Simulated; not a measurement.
# 1T-HfS₂ monolayer: X-ray emission and the states behind it

1T-HfS₂ monolayer, a = 3.640 Å in the plane. A PBEsol calculation by the program (a plane-wave cutoff of 420 eV and 12 × 12 × 1 k-points). Each emission line was made from the density of states around the emitting atom, broadened by 0.5 eV (Gaussian, full width), by the core hole's lifetime and by 0.03 eV more for each eV of depth, for the lifetime of the hole that is left in the band, without transition matrix elements; energies count from the valence-band top, not from the core level.

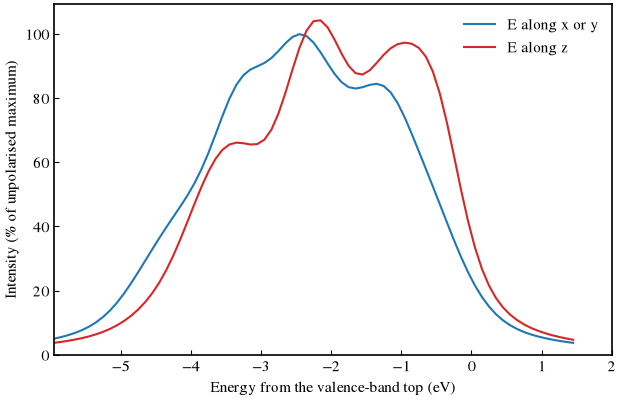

Peaks of over 60 % of a curve's maximum lie at −2.5 and −1.4 eV with E along x or y; −3.4, −2.2 and −1.0 eV with E along z. The S K-beta line shows p states of S, and light polarised along an axis picks the p orbitals that point along it. The difference between the curves is the anisotropy of these orbitals in the crystal.

The run has no spin–orbit coupling, which matters for Hf.

Run time: 4.7 s on 4 threads of Arm Neoverse V1, shared host (SCF, states at listed k-points and DOS, PBEsol, HfS2, 3 atoms, k-mesh 12×12×1, cutoff 420 eV).
